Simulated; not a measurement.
# V_Al in AlN (P6_3mc), charge +1, part 2 of 2

One charge state (+1) of a vacancy in AlN (P6_3mc), run in a cell of 72 host atoms with 1 Al taken out.

Plane-wave PAW DFT, r2SCAN; relaxation and single points of a defect supercell at fixed charge in a uniform background.

So far: Set-up; Relaxing the atoms, r2SCAN.

### 3. Single point

Level of this step: plane-wave PAW DFT, r2SCAN; single point of a charged defect supercell on the structure relaxed with r2SCAN; PAW set soft_1.

The relaxed structure is kept and the sampling changed to a 2×2×2 shifted mesh. This run also reports how far each state near the gap is spread.

The sampling is now a 2×2×2 shifted mesh.

qp1.point/input.yaml

```yaml
crystal:
  checkpoint: "../qp1.relax.run"
  host: checkpoint
total_charge: 1
basis:
  ecutwfc: 500
  xc_grid: 2
hamiltonian:
  xc: r2scan
  pseudopotentials: { kind: paw, paw: { folder: soft_1 } }
kpoints:
  mp_grid: { grid: [2, 2, 2], shift: [0.5, 0.5, 0.5] }
scf:
  occupations: { method: fermi_dirac, width: 0.01 }
  max_iter: 100
output:
  forces: true
  eigenvalues: true
  charged_corrections:
    epsilon: [4.49, 4.49, 4.72]
    static_epsilon: [8.15, 8.15, 9.65]
    defect_position: [0.444444, 0.555556, 0.499602]
  eigenstates: { localisation: true }
  populations: true
checkpoint:
  read: "../qp1.relax.run"
  write: "../qp1.point.run"
  compress: false
  write_wavefunctions: false
  write_every: 100000
```

Run with:

```sh
$ dft run input.yaml --threads 4 --pin off --max-ram 15073MiB --backend cpu --events-out ev --progress --plain --runs-dir out
```

Numbers of over 12 decimals in the logs are rounded to 6 here.

Log:

```text
[...]
crystal.checkpoint: the structure is that of <dir>, a `relax` run, at its step 7: its result, under r2scan at a charge of 1 e; 71 atoms read, 0 with a starting moment; crystal.structure_sha256 for this input is
[...]
Crystal: 71 atoms, lattice volume = 748.907 Å³
Basis set: ecut = 500 eV, 18913 PW (Γ), exchange–correlation on 144×144×150 points (8 copies of the dense FFT grid, shifted against one another)
Bands: 213, of which v1, the nominal top of the filled ones, is band 142 counted from 1 (141 counted from 0)
Symmetry: 1 space group operations
[...]
k-points: 4 of 8 (time reversal used)
[...]
SCF iter  13: F=-32881.326980 eV  HF=-32881.326980 eV  |F-HF|=3.46e-8  |Δ(HF+E_count)|=   5.89e-9  Δρ=2.01e-6  dr2=4.70e-8  dr2_τ=1.68e-9  ethr=3.52e-11  ⟨swp⟩=13.0  Hψ=4424  notcnv=0
SCF 1 converged in 13 iterations: F = -32881.326980 eV  dr2 = 4.70e-8
[...]
SCF converged after 13 iterations
Free energy (F): -32881.326980 eV
[...]
Internal energy: -32881.326977 eV  (E = F + TS)
E sigma→0 (E₀):  -32881.326978 eV
Entropy (-TS):   -0.000003 eV (-0.000 meV/atom)
Fermi energy:    6.748555 eV
[...]
--- Forces (eV/Å), atoms counted from 1 ---
  atom   1  Al     0.08897521    -0.04219539    -0.02994618
  atom   2  Al     0.23647457    -0.03167086     0.14839919
  [... 6 atoms left out ...]
  atom   9  Al    -0.00769833     0.06101311    -0.09918106
  [... 1 atom left out ...]
  atom  11  N      0.00182027     0.06977974    -0.04452353
  [... 1 atom left out ...]
  atom  13  Al     0.08409176     0.01122427     0.02765147
  [... 20 atoms left out ...]
  atom  34  N     -0.00018135    -0.02567021     0.02469309
  atom  35  N     -0.02640024     0.02893351     0.02040927
  atom  36  Al    -0.01475796     0.04386707    -0.02012209
  [... 2 atoms left out ...]
  atom  39  N      0.04890036    -0.06802128     0.09292462
  atom  40  Al    -0.02656380    -0.00802403    -0.08614980
  [... 1 atom left out ...]
  atom  42  N     -0.03866614    -0.02712866    -0.08738290
  [... 1 atom left out ...]
  atom  44  Al     0.02216603    -0.05075171     0.04620689
  [... 27 atoms left out ...]
  max |Σ_I F_I| component: 1.60e-2 eV/Å
[...]
F Makov-Payne    = n/a  (the rows are of the electrons' constant alone; dft place-levels tells what screens the charge)
[...]
--- Band table (eV) ---
[...]
[... further k-points left out ...]
--- Löwdin populations: 71 sites ---
  site symbol       q [e]
     0     Al      1.8525
     1     Al      1.8507
  [... 6 atoms left out ...]
     8     Al      1.8492
  [... 1 atom left out ...]
    10      N      5.7945
  [... 1 atom left out ...]
    12     Al      1.8486
  [... 20 atoms left out ...]
    33      N      5.7815
    34      N      6.0349
    35     Al      1.8489
  [... 2 atoms left out ...]
    38      N      5.8000
    39     Al      1.8491
  [... 1 atom left out ...]
    41      N      5.7945
  [... 1 atom left out ...]
    43     Al      1.8485
  [... 27 atoms left out ...]
  spilling = 0.008288 (of n_electrons = 284.000000)
```

It took 78 s on 4 threads of Arm Neoverse V2, shared host; peak memory 3.8 GiB.

Reading the cycles: dr2 is the Hartree energy of the density residual (eV), the measure of convergence; HF is the Harris–Foulkes estimate of the energy, which meets the free energy F at convergence.

Under r2SCAN at a 2×2×2 shifted mesh the largest force component on this structure is 0.24 eV/Å, so it isn't at rest in these settings.

States next to the filling edge at the first k-point, on the run's own zero (eigenstates.tsv). The participation number counts the atoms that a state is spread over, of 71; bands count from 0.

```
spin  band  energy (eV)  occupation  participation  largest share on  share
both   136        6.065        2.00           33.0               N39   0.08
both   137        6.146        2.00           35.3               N62   0.06
both   138        6.209        2.00           39.3               N20   0.04
both   139        6.264        2.00           42.6               N62   0.04
both   140        6.320        2.00           33.0               N42   0.09
both   141        6.466        2.00           13.5               N11   0.21
both   142        6.864        0.00            9.0               N11   0.19
both   143        6.908        0.00            7.3               N34   0.25
both   144       12.675        0.00           62.4              Al18   0.03
both   145       12.729        0.00           62.2              Al52   0.03
both   146       12.848        0.00           65.5               N71   0.02
```

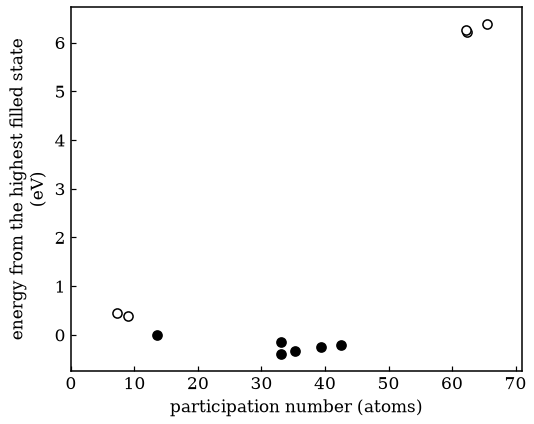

States next to the filling edge at the first k-point: energy against spread. Filled marks are occupied, open marks empty.

Under r2SCAN at the first k-point of a 2×2×2 shifted mesh, the highest filled state is spread over 14 of 71 atoms, and the lowest empty one, 0.40 eV above it, is spread over 9 of 71 atoms.

Valence electrons by atom (Löwdin), nearest atoms first, with the excess over far atoms of the same element, which can also hold differences between inequivalent host sites (the log counts sites from 0):

```
atom  distance from the centre (Å)  electrons  excess
 N39                          2.10      5.800  -0.247
 N42                          2.14      5.794  -0.252
 N11                          2.15      5.794  -0.252
 N34                          2.17      5.782  -0.265
 N35                          3.06      6.035  -0.012
Al36                          3.07      1.849  -0.003
Al13                          3.08      1.849  -0.003
Al40                          3.08      1.849  -0.003
```

From the caveats of place-levels on the r2SCAN run of this state at a 2×2×2 shifted mesh, each cut to its opening words:

- charge +1: it parts from the run at its places by a charge that spreads by about 2 Å along one vector (1.7 Å or more is wide), by the spins about the atoms, where the [...]
- charge +1: its alignment with the host at atomic sites is doubtful: the mean over the far sites moves by -0.1134 eV from their farther parts to their nearer, more than [...]
- charge +1: the host's ions (past the first shell or, of a walk that freed a part, those that it held) aren't shown at rest: they stand up to 0.062 Å off their sites, 0.75 [...]
- charge +1: its displacements don't fall off away from the defect: farther atoms stand 0.011 Å off the host's places

### 4. Summary of results

| Item | Value |
| --- | --- |
| charge | +1 |
| total moment | none, the run has no spin polarisation |
| energy over the lowest state of this charge, uncorrected | 1.38 eV |
| energy gained in the first finished relaxation of this state as set up | 3.10 eV, from the randomly displaced start |
| largest displacement from the ideal sites | 0.28 Å |
| atoms nearest to the centre | N 2.10, N 2.14, N 2.15, N 2.17, N 3.06, Al 3.07, Al 3.08, Al 3.08, Al 3.08, Al 3.09, Al 3.10, Al 3.12, Al 3.12, Al 3.13 Å |
| correction by place-levels, image charge and alignment (r2SCAN) | -0.11 eV |
| highest filled state at the first k-point | spread over 14 of 71 atoms |
| lowest empty state at the first k-point | 0.40 eV above it, spread over 9 of 71 atoms |

**Reading.** At charge +1 the cell relaxes by 3.10 eV from its start (a figure that depends in part on that start) in its first finished relaxation; after the last one (r2SCAN) atoms stand up to 0.28 Å from the ideal sites; at the first k-point the highest filled state is spread over 14 of 71 atoms and the lowest empty one lies 0.40 eV above it. place-levels (r2SCAN) holds charge +1 at 2 μB (lowest) and 0 μB (1.31 eV over the lowest), and puts (+1/0) at 0.30 eV above the valence top, with a gap of 4.88 eV. Another run of this charge, with another spin or start, lies 1.38 eV lower under r2SCAN at a 2×2×2 shifted mesh, so this is not the ground state. The energy fell by 3.104 eV from the randomly displaced start; against the sites as typed, N34 ends farthest off, by 0.28 Å, once the mean shift is taken out. What this leaves open: r2SCAN makes the gap too small and tends to spread out bound carriers; force components of up to 0.24 eV/Å remain in a run at the final settings.

[Logs are printed without paths, hosts, clocks, repeated set-up lines and the standing remarks that a program may print on its own settings, such as how far it seeks lower states.]

[Hosts, paths, dates, database ids (printed as entryN), source tags and the programs' standing remarks are cut or masked in the printed files.]

[A defect's name tells the site on which it was built; relaxed atoms can leave that site.]

[For some hosts the program warned that the k-mesh of the response run may be too coarse for force constants and the static dielectric constant; such warnings are not shown here.]
